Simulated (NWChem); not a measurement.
# Cl2 (SMILES ClCl) at MP2/def2-QZVPP

Aim: the vertical ionisation energy of Cl2 at MP2/def2-QZVPP, from 2 runs. 

The calculation is run with NWChem 7.3.0.

**Measured values to compare with.**

NIST CCCBDB quotes, for the gas: vertical ionisation energy 11.49 eV.

How close the calculation comes is told below.

## (1) The structure to begin with

The species is Cl2 (2 atoms), meant as a singlet with charge 0. As SMILES, `ClCl`. The coordinates come from a PBE0-D4/def2-TZVP relaxation.

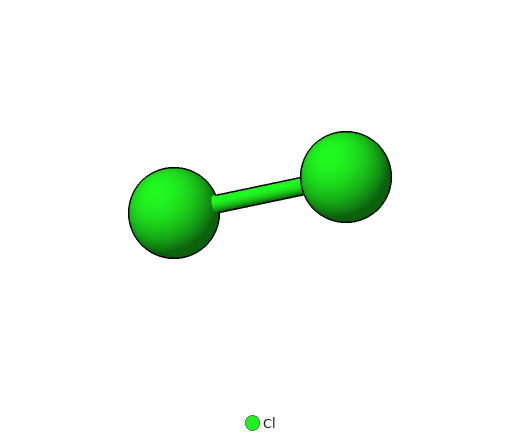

Viewed from a chosen angle; chlorine green.

## (2) A single-point energy at MP2/def2-QZVPP

The input, struct.nw:

```
start struct
title "Cl2"
memory 2200 mb

geometry units angstroms noautosym nocenter noautoz
   Cl       0.845690      -0.281600       0.433600
   Cl      -0.845690       0.281600      -0.433600
end

basis spherical bse
   * library def2-QZVPP
end

scf
   thresh 1e-08
   maxiter 80
   print low
end

mp2
   freeze core 10
   tight
end

task mp2 energy
```

Run with:

```console
$ nwchem struct.nw > struct.out
```

Output:

```text
Northwest Computational Chemistry Package (NWChem) 7.3.0
             --------------------------------------------------------

           Job information
           ---------------

    nwchem branch   = 7.3.0
    use scalapack   = T
    input           = struct.nw
    prefix          = struct.
    data base       = ./struct.db
    status          = startup
    nproc           =        1

           Memory information
           ------------------

    heap     =     72089600 doubles =      550.0 Mbytes
    stack    =     72089597 doubles =      550.0 Mbytes
    global   =    144179200 doubles =     1100.0 Mbytes (distinct from heap & stack)
    total    =    288358397 doubles =     2200.0 Mbytes
    verify   = yes
    hardfail = no

           Directory information
           ---------------------

  0 permanent = .
  0 scratch   = .

                                NWChem Input Module
                                -------------------

                                        Cl2
                                        ---

 Scaling coordinates for geometry "geometry" by  1.889725989
 (inverse scale =  0.529177249)

                             Geometry "geometry" -> ""
                             -------------------------

 Output coordinates in angstroms (scale by  1.889725989 to convert to a.u.)

  No.       Tag          Charge          X              Y              Z
 ---- ---------------- ---------- -------------- -------------- --------------
    1 Cl                  17.0000     0.84569000    -0.28160000     0.43360000
    2 Cl                  17.0000    -0.84569000     0.28160000    -0.43360000

      Atomic Mass
      -----------

      Cl                34.968850

 Effective nuclear repulsion energy (a.u.)      77.1441381643

            Nuclear Dipole moment (a.u.)
            ----------------------------
        X                 Y               Z
 ---------------- ---------------- ----------------
     0.0000000000     0.0000000000     0.0000000000

            XYZ format geometry
            -------------------
     2
 geometry
 Cl                    0.84569000    -0.28160000     0.43360000
 Cl                   -0.84569000     0.28160000    -0.43360000

 ==============================================================================
                                internuclear distances
 ------------------------------------------------------------------------------
       center one      |      center two      | atomic units |  angstroms
 ------------------------------------------------------------------------------
    2 Cl               |   1 Cl               |     3.74623  |     1.98242
 ------------------------------------------------------------------------------
                         number of included internuclear distances:          1
 ==============================================================================

 Summary of "ao basis" -> "" (spherical)
 ------------------------------------------------------------------------------
       Tag                 Description            Shells   Functions and Types
 ---------------- ------------------------------  ------  ---------------------
 *                         def2-QZVPP                 on all atoms

                      Basis "ao basis" -> "ao basis" (spherical)
                      -----
  [basis functions not shown]

 Summary of "ao basis" -> "ao basis" (spherical)
 ------------------------------------------------------------------------------
       Tag                 Description            Shells   Functions and Types
 ---------------- ------------------------------  ------  ---------------------
 Cl                        def2-QZVPP               22       70   9s6p4d2f1g

                                 NWChem SCF Module
                                 -----------------

                                        Cl2

  ao basis        = "ao basis"
  functions       =   140
  atoms           =     2
  closed shells   =    17
  open shells     =     0
  charge          =   0.00
  wavefunction    = RHF
  input vectors   = atomic
  output vectors  = ./struct.movecs
  use symmetry    = F
  symmetry adapt  = F

 Forming initial guess at       0.1s

 Starting SCF solution at       0.9s

       Final RHF  results
       ------------------

         Total SCF energy =   -919.009691269831
      One-electron energy =  -1423.508316373190
      Two-electron energy =    427.354486939081
 Nuclear repulsion energy =     77.144138164278

        Time for solution =     47.1s

                   NWChem MP2 Semi-direct Energy/Gradient Module
                   ---------------------------------------------

                                        Cl2

  Basis functions       =    140
  Molecular orbitals    =    140
  Frozen core           =     10
  Frozen virtuals       =      0
  Active alpha occupied =      7
  Active beta occupied  =      7
  Active alpha virtual  =    123
  Active beta virtual   =    123
  Use MO symmetry       = F
  Use skeleton AO sym   = F

  AO/Fock/Back tols     =   1.0D-11  1.0D-11  1.0D-11

 GA uses MA = F    GA memory limited = T

 Available:
  local mem=  1.26D+08
 global mem=  1.44D+08
 local disk=  0.00D+00
   1 passes of   7:        7340032                     111119                  28344450.
   1 passes of   7: M    126150706           G      144140000           F     118810674.

 Semi-direct pass number   1 of   1  for RHF alpha+beta  at       48.1s
 Done moints_semi at       55.3s
 Done maket at       55.5s
 Done multipass loop at       55.5s

          -------------------------------------------
          SCF energy                -919.009691269831
          Correlation energy          -0.419647907967
          Singlet pairs               -0.271087541510
          Triplet pairs               -0.148560366457
          Total MP2 energy          -919.429339177798
          -------------------------------------------

          ---------------------------------------------------
                    Spin Component Scaled (SCS) MP2
          Same spin pairs                     -0.099040244305
          Same spin scaling factor             0.333333333333
          Opposite spin pairs                 -0.320607663663
          Opposite spin scaling fact.          1.200000000000
          SCS-MP2 correlation energy          -0.417742611163
          Total SCS-MP2 energy              -919.427433880994
          ---------------------------------------------------

 -----------------------
 Task  times  cpu:       55.5s     wall:       55.5s
 Total times  cpu:       55.5s     wall:       55.5s
```

It took 56 s on 1 thread of Intel Xeon 6975P-C (Granite Rapids), shared host; peak memory 0.44 GiB.

## (3) The doublet cation at the same level

The input, run.nw:

```
start run
title "Cl2 energy"
memory total 2200 mb
charge 1

geometry units angstrom noautosym nocenter noautoz
   Cl       0.845690      -0.281600       0.433600
   Cl      -0.845690       0.281600      -0.433600
end

basis spherical bse
   * library def2-QZVPP
end

scf
   doublet
   uhf
   thresh 1e-08
   maxiter 80
   print low
end

mp2
   freeze core 10
   tight
end

task mp2 energy
```

Run with:

```console
$ nwchem run.nw > run.out
```

Output:

```text
Northwest Computational Chemistry Package (NWChem) 7.3.0
             --------------------------------------------------------

           Job information
           ---------------

    nwchem branch   = 7.3.0
    use scalapack   = T
    input           = run.nw
    prefix          = run.
    data base       = ./run.db
    status          = startup
    nproc           =        1

           Memory information
           ------------------

    heap     =     72089594 doubles =      550.0 Mbytes
    stack    =     72089599 doubles =      550.0 Mbytes
    global   =    144179200 doubles =     1100.0 Mbytes (distinct from heap & stack)
    total    =    288358393 doubles =     2200.0 Mbytes
    verify   = yes
    hardfail = no

           Directory information
           ---------------------

  0 permanent = .
  0 scratch   = .

                                NWChem Input Module
                                -------------------

                                    Cl2 energy
                                    ----------

 Scaling coordinates for geometry "geometry" by  1.889725989
 (inverse scale =  0.529177249)

                             Geometry "geometry" -> ""
                             -------------------------

 Output coordinates in angstroms (scale by  1.889725989 to convert to a.u.)

  No.       Tag          Charge          X              Y              Z
 ---- ---------------- ---------- -------------- -------------- --------------
    1 Cl                  17.0000     0.84569000    -0.28160000     0.43360000
    2 Cl                  17.0000    -0.84569000     0.28160000    -0.43360000

      Atomic Mass
      -----------

      Cl                34.968850

 Effective nuclear repulsion energy (a.u.)      77.1441381643

            Nuclear Dipole moment (a.u.)
            ----------------------------
        X                 Y               Z
 ---------------- ---------------- ----------------
     0.0000000000     0.0000000000     0.0000000000

            XYZ format geometry
            -------------------
     2
 geometry
 Cl                    0.84569000    -0.28160000     0.43360000
 Cl                   -0.84569000     0.28160000    -0.43360000

 ==============================================================================
                                internuclear distances
 ------------------------------------------------------------------------------
       center one      |      center two      | atomic units |  angstroms
 ------------------------------------------------------------------------------
    2 Cl               |   1 Cl               |     3.74623  |     1.98242
 ------------------------------------------------------------------------------
                         number of included internuclear distances:          1
 ==============================================================================

 Summary of "ao basis" -> "" (spherical)
 ------------------------------------------------------------------------------
       Tag                 Description            Shells   Functions and Types
 ---------------- ------------------------------  ------  ---------------------
 *                         def2-QZVPP                 on all atoms

                      Basis "ao basis" -> "ao basis" (spherical)
                      -----
  [basis functions not shown]

 Summary of "ao basis" -> "ao basis" (spherical)
 ------------------------------------------------------------------------------
       Tag                 Description            Shells   Functions and Types
 ---------------- ------------------------------  ------  ---------------------
 Cl                        def2-QZVPP               22       70   9s6p4d2f1g

                                 NWChem SCF Module
                                 -----------------

                                    Cl2 energy

  ao basis        = "ao basis"
  functions       =   140
  atoms           =     2
  alpha electrons =    17
  beta  electrons =    16
  charge          =   1.00
  wavefunction    = UHF
  input vectors   = atomic
  output vectors  = ./run.movecs
  use symmetry    = F
  symmetry adapt  = F

 Forming initial guess at       0.1s

 Starting SCF solution at       0.9s

       Final UHF  results
       ------------------

         Total SCF energy =   -918.603907825337
      One electron energy =  -1412.166109358520
      Two electron energy =    416.418063368905
 Nuclear repulsion energy =     77.144138164278

                       Sz =      0.5000
                 Sz(Sz+1) =      0.7500
                      S^2 =      0.7767

        Time for solution =     57.3s

                   NWChem MP2 Semi-direct Energy/Gradient Module
                   ---------------------------------------------

                                    Cl2 energy

  Basis functions       =    140
  Molecular orbitals    =    140
  Frozen core           =     10
  Frozen virtuals       =      0
  Active alpha occupied =      7
  Active beta occupied  =      6
  Active alpha virtual  =    123
  Active beta virtual   =    124
  Use MO symmetry       = F
  Use skeleton AO sym   = F

  AO/Fock/Back tols     =   1.0D-11  1.0D-11  1.0D-11

 GA uses MA = F    GA memory limited = T

 Available:
  local mem=  1.26D+08
 global mem=  1.44D+08
 local disk=  0.00D+00
   1 passes of   7:        7340032                     111119                  28344450.
   1 passes of   7: M    126150706           G      144140000           F     118810674.

 Semi-direct pass number   1 of   1  for UHF alpha       at       58.3s
 Done moints_semi at       65.0s
 Done maket at       65.2s
 Done multipass loop at       65.2s

 GA uses MA = F    GA memory limited = T

 Available:
  local mem=  1.26D+08
 global mem=  1.44D+08
 local disk=  0.00D+00
   1 passes of   6:        7340032                     101453                  24497326.
   1 passes of   6: M    126150706           G      144140000           F     118810674.

 Semi-direct pass number   1 of   1  for UHF beta        at       65.3s
 Done moints_semi at       72.3s
 Done maket at       72.5s
 Done multipass loop at       72.5s

          -------------------------------------------
          SCF energy                -918.603907825337
          Correlation energy          -0.400063887319
          Singlet pairs                0.000000000000
          Triplet pairs                0.000000000000
          Total MP2 energy          -919.003971712655
          -------------------------------------------

          ---------------------------------------------------
                    Spin Component Scaled (SCS) MP2
          Same spin pairs                     -0.096126827822
          Same spin scaling factor             0.333333333333
          Opposite spin pairs                 -0.303937059496
          Opposite spin scaling fact.          1.200000000000
          SCS-MP2 correlation energy          -0.396766747336
          Total SCS-MP2 energy              -919.000674572673
          ---------------------------------------------------

 -----------------------
 Task  times  cpu:       72.4s     wall:       72.4s
 Total times  cpu:       72.5s     wall:       72.5s
```

Run time: 74 s. Hardware: 1 thread of Intel Xeon 6975P-C (Granite Rapids), shared host; peak memory 0.44 GiB.

## (4) Outcome

At MP2/def2-QZVPP, 10 core orbitals frozen:

| quantity | value |
| --- | --- |
| singlet Cl2: total energy | -919.42934 Eh |
| singlet Cl2: correlation energy (10 core orbitals frozen) | -419.6 mEh |
| doublet cation: total energy | -919.00397 Eh |
| doublet cation: correlation energy (10 core orbitals frozen) | -400.1 mEh |
| doublet cation: ⟨S²⟩ of the reference determinant | 0.777 |
| vertical ionisation energy (to the doublet cation) | 11.575 eV |

In words: Removing an electron at fixed nuclei costs 11.57 eV (267 kcal/mol). The measured vertical value is 11.49 eV (NIST CCCBDB): this level is 0.08 eV (0.7 %) too high.
